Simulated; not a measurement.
# NaTa4F: from a guess to a relaxed structure, part 3 of 3

Where does this trial cell of NaTa4F go when cell and atoms are let free?

DFT PBE, scalar-relativistic, plane waves, PAW.

## 5. Spin check on a coarse mesh

File input.yaml:

```yaml
crystal:
  lattice:
    - [3.9824086487, 0.0, 0.0]
    - [0.0, 3.9824086487, 0.0]
    - [0.0, 0.0, 8.4963327237]
  atoms:
    - { symbol: Na, position: [0.0, 0.0, 0.5] }
    - { symbol: Ta, position: [0.5, 0.0, 0.16390146], spin: 1.0 }
    - { symbol: Ta, position: [0.5, 0.0, 0.83609854], spin: 1.0 }
    - { symbol: Ta, position: [0.0, 0.5, 0.83609854], spin: 1.0 }
    - { symbol: Ta, position: [0.0, 0.5, 0.16390146], spin: 1.0 }
    - { symbol: F, position: [0.5, 0.5, 0.0] }
basis:
  ecutwfc: 420
kpoints:
  mp_grid: { grid: [4, 4, 2] }
hamiltonian:
  xc: pbe
scf:
  occupations: { method: gaussian, width: 0.1 }
  lower_state_search: "off"
output:
  forces: true
  stress: true
  eigenvalues: true
  populations: true
magnetization:
  spin_polarized: true
```

Run with:

```bash
> dft run input.yaml --threads 1 --pin off --max-ram 2560MiB --backend cpu --events-out ev --progress --plain --runs-dir out
```

The log of the run, cut to the lines that bear on the results:

```text
[...]
SCF converged after 16 iterations
Magnetization: 0.0000 μB (34.0000 up, 34.0000 down)
Absolute magnetization: 0.0000 μB (∫|ρ↑−ρ↓|, with the PAW one-centre terms)
Spin contamination: 0.0000 ħ² per cell (⟨S²⟩ above its minimum at these occupations)
[...]
        0.000000       0.244879       0.000000
        0.000000       0.000000      -0.030168
  P = ⅓ Tr σ = 0.1532 GPa (1.532 kbar)
--- Band table (eV; the first three rows and the last of 24) ---
[...]
--- Löwdin populations: 6 sites ---
  site symbol       q [e]    m [muB]
     0     Na      8.6867     0.0000
     1     Ta     12.8910     0.0000
     2     Ta     12.8910     0.0000
     3     Ta     12.8910     0.0000
     4     Ta     12.8910     0.0000
     5      F      7.4040     0.0000
  spilling = 0.005077 (of n_electrons = 68.000000)
```

Run time: 15 s. Hardware: 1 thread of Arm Neoverse V2, shared host; peak memory 0.43 GiB.

By site:

```csv
atom,Löwdin electrons
Na1,8.69
Ta2,12.89
Ta3,12.89
Ta4,12.89
Ta5,12.89
F6,7.40
```

The Löwdin counts miss 0.35 of the 68 electrons, which the atomic orbitals do not span, so they are no charges.

The same cell is solved with trial moments on Ta. The largest site moment that stays is 0.00 μB and the cell's total 0.00 μB. The workflow keeps spin only above 0.25 μB on a site, so the next run goes without spin.

## 6. Final relaxation

The end of the coarse run is made exact in the group found at a tolerance of 0.06 Å and reduced to its primitive cell.

File input.yaml:

```yaml
crystal:
  lattice:
    - [3.9824086487, 0.0, 0.0]
    - [0.0, 3.9824086487, 0.0]
    - [0.0, 0.0, 8.4963327237]
  atoms:
    - { symbol: Na, position: [0.0, 0.0, 0.5] }
    - { symbol: Ta, position: [0.5, 0.0, 0.16390146] }
    - { symbol: Ta, position: [0.5, 0.0, 0.83609854] }
    - { symbol: Ta, position: [0.0, 0.5, 0.83609854] }
    - { symbol: Ta, position: [0.0, 0.5, 0.16390146] }
    - { symbol: F, position: [0.5, 0.5, 0.0] }
basis:
  ecutwfc: 420
kpoints:
  mp_grid: { grid: [10, 10, 6] }
hamiltonian:
  xc: pbe
scf:
  occupations: { method: gaussian, width: 0.1 }
output:
  forces: true
  stress: true
  eigenvalues: true
relax:
  adjacent_minimum: "off"
  f_tol: 0.01
  max_steps: 80
  cell: { stress_tol: 0.05 }
```

Run with:

```bash
> dft run input.yaml --threads 1 --pin off --max-ram 2560MiB --backend cpu --events-out ev --progress --plain --runs-dir out
```

The log of the run:

```text
Warning: RAYON_NUM_THREADS=1 ignored (pool sized by the plan → 1); use --threads N
[... 10 set-up lines as earlier in the session ...]
Crystal: 6 atoms, lattice volume = 134.748 Å³
Basis set: ecut = 420 eV, 2637 PW (Γ), exchange–correlation on 54×54×120 points (8 copies of the dense FFT grid, shifted against one another)
Bands: 41, of which v1, the nominal top of the filled ones, is band 34 counted from 1 (33 counted from 0)
[... 1 set-up line as earlier in the session ...]
Space group: P4/mmm (ITA 123), of the structure as read, at distance tolerance 5.1e-5 Å
k-points: 84 of 600
[... 10 set-up lines as earlier in the session ...]
SCF iter   1: F=—  HF=-42015.088997 eV  |F-HF|=—  |Δ(HF+E_count)|=         —  Δρ=7.69e-3  dr2=9.69e-2  ethr=1.77e-3  ⟨swp⟩=5.0  Hψ=13465  notcnv=0
preconditioner: auto → LDOS  [metal: Δε(μ)=0.031 eV  Ē_g=4.783 eV  σ=0.100 eV  W_gap=0.17  n_scr=38 (ndim 8)  ℏωp=16.3 eV  f_vac=0.088  D(μ)=5.61/eV (n_scr^D=54)  β→1.0]
SCF iter   2: F=—  HF=-42015.065760 eV  |F-HF|=—  |Δ(HF+E_count)|=   2.32e-2  Δρ=2.56e-3  dr2=8.97e-3  ethr=1.43e-4  ⟨swp⟩=2.0  Hψ=5215  notcnv=0  defer=40
SCF iter   3: F=—  HF=-42015.067378 eV  |F-HF|=—  |Δ(HF+E_count)|=   1.62e-3  Δρ=9.66e-4  dr2=3.64e-3  ethr=1.32e-5  ⟨swp⟩=2.0  Hψ=5748  notcnv=0  defer=40
SCF iter   4: F=—  HF=-42015.066765 eV  |F-HF|=—  |Δ(HF+E_count)|=   6.13e-4  Δρ=2.80e-4  dr2=1.17e-4  ethr=5.36e-6  ⟨swp⟩=2.1  Hψ=5070  notcnv=0  defer=40
SCF iter   5: F=—  HF=-42015.066743 eV  |F-HF|=—  |Δ(HF+E_count)|=   2.18e-5  Δρ=6.19e-5  dr2=5.98e-6  ethr=1.73e-7  ⟨swp⟩=2.0  Hψ=5721  notcnv=0  defer=40
SCF iter   6: F=—  HF=-42015.066604 eV  |F-HF|=—  |Δ(HF+E_count)|=   1.39e-4  Δρ=1.38e-5  dr2=2.69e-7  ethr=8.80e-9  ⟨swp⟩=2.2  Hψ=4663  notcnv=0  defer=38
SCF iter   7: F=-42015.066604 eV  HF=-42015.066604 eV  |F-HF|=3.11e-8  |Δ(HF+E_count)|=   3.66e-8  Δρ=6.76e-6  dr2=4.02e-8  ethr=1.47e-10  ⟨swp⟩=10.7  Hψ=14503  notcnv=0
SCF 1 converged in 7 iterations: F = -42015.066604 eV  dr2 = 4.02e-8
relax step   1: F+E_penalty+E_count = -42015.06660426 eV  Δ(F+E_penalty+E_count) = +0.000e0 eV  max|allowed force component| = 2.484e-1 eV/Å  Δτ_max = 0.0000 Å  P = +0.923 GPa  Ω = 134.748 Å³  (7 SCF iters, dr2 threshold 1.00e-7 eV, accepted)
Crystal: 6 atoms, lattice volume = 135.920 Å³
Basis set: ecut = 420 eV, 2669 PW (Γ), exchange–correlation on 54×54×120 points (8 copies of the dense FFT grid, shifted against one another)
[... 2 set-up lines as earlier in the session ...]
iter 1 solved again at ethr=2.36e-4 eV; its pass at ethr=3.10e-3 eV (dr2=1.60e-1 eV) is discarded
SCF iter   1: F=—  HF=-42015.081224 eV  |F-HF|=—  |Δ(HF+E_count)|=         —  Δρ=6.28e-3  dr2=1.57e-1  ethr=2.36e-4  ⟨swp⟩=1.0  Hψ=16222  notcnv=0
preconditioner: auto → LDOS  [metal: Δε(μ)=0.004 eV  Ē_g=4.680 eV  σ=0.100 eV  W_gap=0.02  n_scr=38 (ndim 8)  ℏωp=16.2 eV  f_vac=0.079  D(μ)=5.30/eV (n_scr^D=38)  β→1.0]
SCF iter   2: F=—  HF=-42015.058642 eV  |F-HF|=—  |Δ(HF+E_count)|=   2.26e-2  Δρ=3.54e-3  dr2=4.38e-2  ethr=2.32e-4  ⟨swp⟩=2.5  Hψ=5819  notcnv=0
SCF iter   3: F=—  HF=-42015.056478 eV  |F-HF|=—  |Δ(HF+E_count)|=   2.16e-3  Δρ=1.07e-3  dr2=2.44e-3  ethr=6.44e-5  ⟨swp⟩=2.0  Hψ=5402  notcnv=0
SCF iter   4: F=—  HF=-42015.056249 eV  |F-HF|=—  |Δ(HF+E_count)|=   2.29e-4  Δρ=3.24e-4  dr2=1.28e-4  ethr=3.59e-6  ⟨swp⟩=2.2  Hψ=5587  notcnv=0
SCF iter   5: F=—  HF=-42015.056128 eV  |F-HF|=—  |Δ(HF+E_count)|=   1.21e-4  Δρ=1.01e-4  dr2=1.17e-5  ethr=1.89e-7  ⟨swp⟩=2.1  Hψ=4609  notcnv=0
SCF iter   6: F=—  HF=-42015.056128 eV  |F-HF|=—  |Δ(HF+E_count)|=   2.52e-7  Δρ=1.79e-5  dr2=6.33e-7  ethr=1.73e-8  ⟨swp⟩=2.0  Hψ=4551  notcnv=0
SCF iter   7: F=-42015.056128 eV  HF=-42015.056128 eV  |F-HF|=1.29e-8  |Δ(HF+E_count)|=   4.57e-9  Δρ=5.53e-6  dr2=2.87e-8  ethr=8.82e-10  ⟨swp⟩=7.9  Hψ=13250  notcnv=0
SCF 2 converged in 7 iterations: F = -42015.056128 eV  dr2 = 2.87e-8
relax step   2: F+E_penalty+E_count = -42015.05612826 eV  Δ(F+E_penalty+E_count) = +1.048e-2 eV  max|allowed force component| = 3.333e-1 eV/Å  Δτ_max = 0.0334 Å  P = -0.912 GPa  Ω = 135.920 Å³  energy of the carried Pulay correction = -7.765e-4 eV  (7 SCF iters, dr2 threshold 6.00e-7 eV, rejected (line search))
Crystal: 6 atoms, lattice volume = 135.489 Å³
iter 1 solved again at ethr=8.16e-5 eV; its pass at ethr=3.10e-3 eV (dr2=5.55e-2 eV) is discarded
SCF iter   1: F=—  HF=-42015.084600 eV  |F-HF|=—  |Δ(HF+E_count)|=         —  Δρ=3.65e-3  dr2=5.89e-2  ethr=8.16e-5  ⟨swp⟩=1.4  Hψ=13899  notcnv=0
preconditioner: auto → LDOS  [metal: Δε(μ)=0.008 eV  Ē_g=4.729 eV  σ=0.100 eV  W_gap=0.04  n_scr=38 (ndim 8)  ℏωp=16.3 eV  f_vac=0.080  D(μ)=5.63/eV (n_scr^D=54)  β→1.0]
SCF iter   2: F=—  HF=-42015.076894 eV  |F-HF|=—  |Δ(HF+E_count)|=   7.71e-3  Δρ=2.01e-3  dr2=1.64e-2  ethr=8.16e-5  ⟨swp⟩=2.0  Hψ=5281  notcnv=0
SCF iter   3: F=—  HF=-42015.075664 eV  |F-HF|=—  |Δ(HF+E_count)|=   1.23e-3  Δρ=5.61e-4  dr2=9.01e-4  ethr=2.41e-5  ⟨swp⟩=2.0  Hψ=5424  notcnv=0
SCF iter   4: F=—  HF=-42015.075549 eV  |F-HF|=—  |Δ(HF+E_count)|=   1.15e-4  Δρ=1.58e-4  dr2=2.95e-5  ethr=1.33e-6  ⟨swp⟩=2.1  Hψ=5111  notcnv=0
SCF iter   5: F=—  HF=-42015.075421 eV  |F-HF|=—  |Δ(HF+E_count)|=   1.28e-4  Δρ=5.12e-5  dr2=2.92e-6  ethr=4.33e-8  ⟨swp⟩=2.0  Hψ=4711  notcnv=0
SCF iter   6: F=—  HF=-42015.075421 eV  |F-HF|=—  |Δ(HF+E_count)|=   4.70e-7  Δρ=1.18e-5  dr2=2.45e-7  ethr=4.30e-9  ⟨swp⟩=2.0  Hψ=4518  notcnv=0
SCF iter   7: F=—  HF=-42015.075421 eV  |F-HF|=—  |Δ(HF+E_count)|=   1.57e-8  Δρ=3.81e-6  dr2=1.37e-8  ethr=3.60e-10  ⟨swp⟩=2.0  Hψ=4839  notcnv=0
SCF iter   8: F=—  HF=-42015.075421 eV  |F-HF|=—  |Δ(HF+E_count)|=  5.31e-10  Δρ=1.17e-6  dr2=1.04e-9  ethr=2.02e-11  ⟨swp⟩=2.0  Hψ=5971  notcnv=0
SCF iter   9: F=-42015.075421 eV  HF=-42015.075421 eV  |F-HF|=0.00e0  |Δ(HF+E_count)|=  2.69e-10  Δρ=2.13e-7  dr2=3.61e-11  ethr=1.00e-12  ⟨swp⟩=5.3  Hψ=15126  notcnv=0
SCF 3 converged in 9 iterations: F = -42015.075421 eV  dr2 = 3.61e-11
relax step   3: F+E_penalty+E_count = -42015.07542062 eV  Δ(F+E_penalty+E_count) = -8.816e-3 eV  max|allowed force component| = 1.871e-2 eV/Å  Δτ_max = 0.0131 Å  P = -0.017 GPa  Ω = 135.489 Å³  energy of the carried Pulay correction = -4.918e-4 eV  (9 SCF iters, accepted)
Crystal: 6 atoms, lattice volume = 135.544 Å³
iter 1 solved again at ethr=6.94e-7 eV; its pass at ethr=3.10e-3 eV (dr2=4.72e-4 eV) is discarded
SCF iter   1: F=—  HF=-42015.075642 eV  |F-HF|=—  |Δ(HF+E_count)|=         —  Δρ=2.79e-4  dr2=4.74e-4  ethr=6.94e-7  ⟨swp⟩=1.3  Hψ=13085  notcnv=0
preconditioner: auto → LDOS  [metal: Δε(μ)=0.007 eV  Ē_g=4.733 eV  σ=0.100 eV  W_gap=0.04  n_scr=38 (ndim 8)  ℏωp=16.3 eV  f_vac=0.081  D(μ)=5.56/eV (n_scr^D=54)  β→1.0]
SCF iter   2: F=—  HF=-42015.075594 eV  |F-HF|=—  |Δ(HF+E_count)|=   4.73e-5  Δρ=1.70e-4  dr2=1.22e-4  ethr=6.94e-7  ⟨swp⟩=2.0  Hψ=5168  notcnv=0
SCF iter   3: F=—  HF=-42015.075578 eV  |F-HF|=—  |Δ(HF+E_count)|=   1.62e-5  Δρ=3.85e-5  dr2=6.63e-6  ethr=1.80e-7  ⟨swp⟩=2.0  Hψ=5419  notcnv=0
SCF iter   4: F=—  HF=-42015.075448 eV  |F-HF|=—  |Δ(HF+E_count)|=   1.30e-4  Δρ=1.25e-5  dr2=2.62e-7  ethr=9.75e-9  ⟨swp⟩=2.1  Hψ=4425  notcnv=0
SCF iter   5: F=-42015.075448 eV  HF=-42015.075448 eV  |F-HF|=9.28e-9  |Δ(HF+E_count)|=   3.73e-9  Δρ=3.34e-6  dr2=1.41e-8  ethr=3.22e-11  ⟨swp⟩=6.5  Hψ=14356  notcnv=0
SCF 4 converged in 5 iterations: F = -42015.075448 eV  dr2 = 1.41e-8
relax step   4: F+E_penalty+E_count = -42015.07544842 eV  Δ(F+E_penalty+E_count) = -2.781e-5 eV  max|allowed force component| = 2.688e-3 eV/Å  Δτ_max = 0.0016 Å  P = +0.009 GPa  Ω = 135.544 Å³  energy of the carried Pulay correction = -5.284e-4 eV  (5 SCF iters, dr2 threshold 2.19e-8 eV, accepted)
Initial wavefunctions: pseudopotential atomic-orbital guess (no wavefunctions were taken with the density)
iter 1 solved again at ethr=2.46e-8 eV; its pass at ethr=3.10e-3 eV (dr2=1.67e-5 eV) is discarded
SCF iter   1: F=—  HF=-42015.075727 eV  |F-HF|=—  |Δ(HF+E_count)|=         —  Δρ=1.37e-4  dr2=8.24e-7  ethr=2.46e-8  ⟨swp⟩=4.2  Hψ=24734  notcnv=0
preconditioner: auto → LDOS  [metal: Δε(μ)=0.007 eV  Ē_g=4.732 eV  σ=0.100 eV  W_gap=0.04  n_scr=38 (ndim 8)  ℏωp=16.3 eV  f_vac=0.082  D(μ)=5.56/eV (n_scr^D=54)  β→1.0]
SCF iter   2: F=—  HF=-42015.076023 eV  |F-HF|=—  |Δ(HF+E_count)|=   2.96e-4  Δρ=7.80e-6  dr2=1.36e-7  ethr=1.21e-9  ⟨swp⟩=2.7  Hψ=6118  notcnv=0
SCF iter   3: F=—  HF=-42015.076023 eV  |F-HF|=—  |Δ(HF+E_count)|=   3.42e-8  Δρ=1.68e-6  dr2=4.34e-9  ethr=2.01e-10  ⟨swp⟩=2.0  Hψ=4882  notcnv=0
SCF iter   4: F=—  HF=-42015.076023 eV  |F-HF|=—  |Δ(HF+E_count)|=   2.00e-8  Δρ=5.35e-7  dr2=7.06e-10  ethr=6.38e-12  ⟨swp⟩=2.2  Hψ=5444  notcnv=0
SCF iter   5: F=—  HF=-42015.076023 eV  |F-HF|=—  |Δ(HF+E_count)|=  7.28e-12  Δρ=2.11e-7  dr2=2.16e-10  ethr=1.04e-12  ⟨swp⟩=2.0  Hψ=5902  notcnv=0
SCF iter   6: F=-42015.076023 eV  HF=-42015.076023 eV  |F-HF|=2.18e-11  |Δ(HF+E_count)|=  2.18e-11  Δρ=1.00e-7  dr2=1.93e-11  ethr=1.00e-12  ⟨swp⟩=4.4  Hψ=13321  notcnv=0
SCF 5 converged in 6 iterations: F = -42015.076023 eV  dr2 = 1.93e-11
relax step   5: F+E_penalty+E_count = -42015.07602275 eV  Δ(F+E_penalty+E_count) = -5.743e-4 eV  max|allowed force component| = 2.715e-3 eV/Å  Δτ_max = 0.0000 Å  P = +0.017 GPa  Ω = 135.544 Å³  stress off target by 3.61e-2 GPa  SCF on the basis re-selected at this cell (its energy is not comparable with the rows above)  (6 SCF iters)
basis re-selected at this cell: Δ(F+E_penalty+E_count) = -5.743e-4 eV, ΔP = +0.008 GPa vs the last step (what re-selecting the basis moved, of the pressure what is left beyond the Pulay correction that the steps carried, after the strain that the cell walked since its last selection, with what the two solves' SCF thresholds leave and, on support functions, any second-order correction that the steps lacked; it is no measure of the basis error at this ecutwfc). This SCF's stress stands 3.61e-2 GPa from its target on what of the cell is left free (relax.cell.stress_tol is 5.00e-2 GPa) and its largest allowed force component is 2.72e-3 eV/Å (relax.f_tol is 1.00e-2 eV/Å): within both
SCF converged after 6 iterations
Free energy (F): -42015.076023 eV
Harris-Foulkes:  -42015.076023 eV  (|F-HF|=2.18e-11)
Internal energy: -42015.048237 eV  (E = F + TS)
E sigma→0 (E₀):  -42015.062130 eV
Entropy (-TS):   -0.027785 eV (-4.631 meV/atom)
Fermi energy:    10.510246 eV
--- Per-component energies (eV) ---
  E_band       = -1040.464245
  E_kinetic    = 1783.220624
  E_local      = -7292.074790  (includes V_loc(G=0)·N_el)
  E_nonlocal   = 250.661040
  E_hartree    = 2865.378858
  E_xc         = -985.037369
  E_vxc        = -958.693794  (∫ρ·V_xc dr)
  E_paw        = -34048.379125  (= ΣΔE_a)
  E_vpaw       = -554.337450  (= ΣTr[D̂ρ^β])
  E_aug_tail   = 0.002666  (compensation charges beyond the density's cutoff)
  E_ewald      = -4588.820141
  E_smearing   = -0.027785  (= −TS)
  E_closure    = 0.000000  (closes the sum)
  Σ components = -42015.076023   (vs F -42015.076023, Δ=0.00e0)
--- Forces (eV/Å), atoms counted from 1 ---
  atom   1  Na     0.00000000     0.00000000     0.00000000
  atom   2  Ta     0.00000000     0.00000000    -0.00271517
  atom   3  Ta     0.00000000     0.00000000     0.00271517
  atom   4  Ta     0.00000000     0.00000000     0.00271517
  atom   5  Ta     0.00000000     0.00000000    -0.00271517
  atom   6  F      0.00000000     0.00000000     0.00000000
  max |Σ_I F_I| component: 2.08e-17 eV/Å
--- Stress (GPa, compression-positive) ---
        0.007547       0.000000       0.000000
        0.000000       0.007547       0.000000
        0.000000       0.000000       0.036092
  P = ⅓ Tr σ = 0.0171 GPa (0.171 kbar)
--- Band table (eV; the first three rows and the last of 84) ---
  k-point 0: bands = ["-57.4062", "-57.3756", "-57.2845", "-57.2555", "-41.3481", "-24.3054", "-24.3054", "-24.2416", "-24.2416", "-24.2018", "-23.9399", "-23.6985", "-23.5151", "-23.4898", "-23.4898", "-23.4464", "-23.4464", "-16.3107", "-13.2793", "-13.2793", "-13.2481", "0.9243", "1.5769", "1.5769", "4.6216", "6.2730", "7.4653", "7.8136", "8.3115", "8.3364", "9.1837", "10.1113", "10.1850", "10.1850", "10.2447", "10.8742", "11.2121", "11.2121", "13.4971", "13.4971", "14.6541"]
  k-point 1: bands = ["-57.4062", "-57.3756", "-57.2845", "-57.2555", "-41.3481", "-24.3054", "-24.3054", "-24.2416", "-24.2416", "-24.2019", "-23.9399", "-23.6985", "-23.5152", "-23.4898", "-23.4898", "-23.4464", "-23.4464", "-16.3107", "-13.2793", "-13.2793", "-13.2481", "0.9235", "1.5768", "1.5768", "4.6460", "6.2268", "7.4726", "7.8137", "8.3113", "8.3858", "9.1255", "9.9771", "10.1904", "10.1904", "10.2603", "11.0789", "11.1993", "11.1993", "13.5025", "13.5025", "14.5495"]
  k-point 2: bands = ["-57.4062", "-57.3756", "-57.2845", "-57.2555", "-41.3481", "-24.3054", "-24.3054", "-24.2416", "-24.2416", "-24.2019", "-23.9399", "-23.6985", "-23.5152", "-23.4898", "-23.4898", "-23.4464", "-23.4464", "-16.3107", "-13.2793", "-13.2793", "-13.2481", "0.9225", "1.5768", "1.5768", "4.6984", "6.1329", "7.4857", "7.8141", "8.3108", "8.5209", "8.9610", "9.8233", "10.2016", "10.2016", "10.2924", "11.1736", "11.1736", "11.3903", "13.5131", "13.5131", "14.3006"]
  k-point 83: bands = ["-57.3446", "-57.3446", "-57.3149", "-57.3149", "-41.3476", "-24.5598", "-24.4301", "-24.3491", "-24.2877", "-24.0514", "-24.0514", "-23.6031", "-23.6031", "-23.4722", "-23.4310", "-23.3497", "-23.3110", "-16.2142", "-13.2880", "-13.2880", "-13.2461", "1.3705", "1.3705", "1.8300", "7.2805", "8.1527", "8.1527", "8.3925", "8.3925", "8.9890", "9.4612", "9.7343", "9.8854", "9.8854", "10.9141", "11.9297", "11.9297", "12.6862", "12.6862", "12.8930", "12.8930"]
--- Relaxed structure (4 steps of the walk, 3 accepted, 1 SCFs on fresh bases) ---
  F+E_penalty+E_count = -42015.07602275 eV   max|allowed force component| = 2.715e-3 eV/Å   (the final SCF, on the basis selected at the relaxed cell)
  cell:  # Å, volume = 135.5445 Å³
    - [3.9846236220501416, 2.337573536434233e-36, 0.0]
    - [2.1038161827908096e-35, 3.9846236220501416, 0.0]
    - [0.0, 0.0, 8.537038061926886]
  atoms:
    - { symbol: Na, position: [-2.3062749216916657e-36, 3.6207729146012507e-37, 0.5] }
    - { symbol: Ta, position: [0.5, 1.259399274643913e-37, 0.16526335597975686] }
    - { symbol: Ta, position: [0.5, -2.5187985492878264e-37, 0.8347366440202432] }
    - { symbol: Ta, position: [5.273734462571389e-37, 0.5, 0.8347366440202432] }
    - { symbol: Ta, position: [3.3846355506055167e-37, 0.5, 0.16526335597975686] }
    - { symbol: F, position: [0.5, 0.5, 4.253608420415665e-21] }
```

Run time: 2.1 min. Hardware: 1 thread of Arm Neoverse V2, shared host; peak memory 0.6 GiB.

Step by step:

| step | E - E(step 1) (eV/cell) | largest force component (eV/Å) | pressure (GPa) | volume (Å³) |
| --- | --- | --- | --- | --- |
| 1 | 0.0000 | 0.2484 | 0.92 | 134.75 |
| 2 | 0.0105 | 0.3333 | -0.91 | 135.92 |
| 3 | -0.0088 | 0.0187 | -0.02 | 135.49 |
| 4 | -0.0088 | 0.0027 | 0.01 | 135.54 |
| 5 | -0.0094 | 0.0027 | 0.02 | 135.54 |

Step 1 is the start. Step 5 repeats the geometry before it on a plane-wave basis chosen anew for that cell, so its energy need not be comparable with the rows above. Step 2 was tried and not accepted.

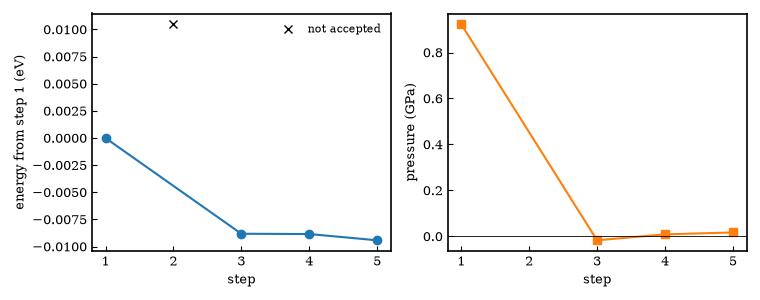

Energy and pressure along the relaxation.

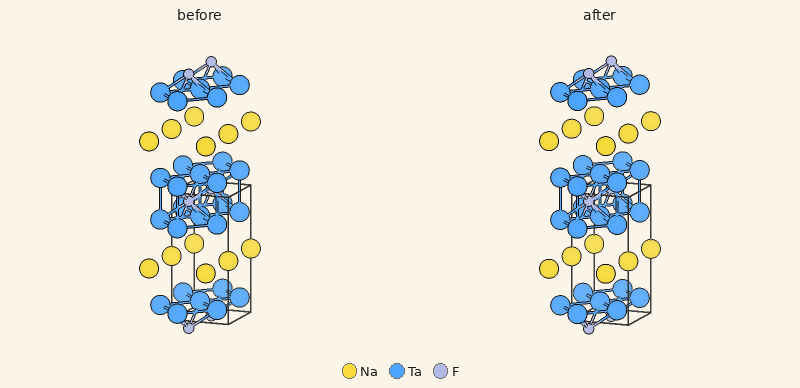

Before and after, at one scale. The change is too small to see at this scale.

|  | before | after | change |
| --- | --- | --- | --- |
| a (Å) | 3.982 | 3.985 | +0.1 % |
| b (Å) | 3.982 | 3.985 | +0.1 % |
| c (Å) | 8.496 | 8.537 | +0.5 % |
| volume (Å³/atom) | 22.46 | 22.59 | +0.6 % |
| shortest distance (Å) | 2.430 | 2.441 | +0.5 % |
| space group (0.01 Å) | P4/mmm | P4/mmm | same |

Forces and stress were held to the start's 16 operations: a distortion of lower symmetry was not tested.

## 7. Results

What follows sums up all 3 parts. Changes of volume or cell count from the first structure of part 1.

| quantity | value |
| --- | --- |
| symmetry at the end (tolerance 0.05 Å) | space group P4/mmm (No. 123) |
| conventional cell | a = 3.985 Å, b = 3.985 Å, c = 8.537 Å, α = 90.00°, β = 90.00°, γ = 90.00° |
| volume | 22.59 Å³/atom |
| energy over the elements (uncorrected; H, N, O, F and Cl as molecules) | +0.99 eV/atom |
| gap on the mesh | none (metal) |

**Reading.** The space group P4/mmm (No. 123) is kept, and the volume per atom grows by 45.3 % from the first guess. With a positive formation energy it can't be a ground state. No finished test with a distortion of lower symmetry is shown, so the end may be a saddle point. The runs treat Ta without spin-orbit coupling. Other magnetic orders were not searched.
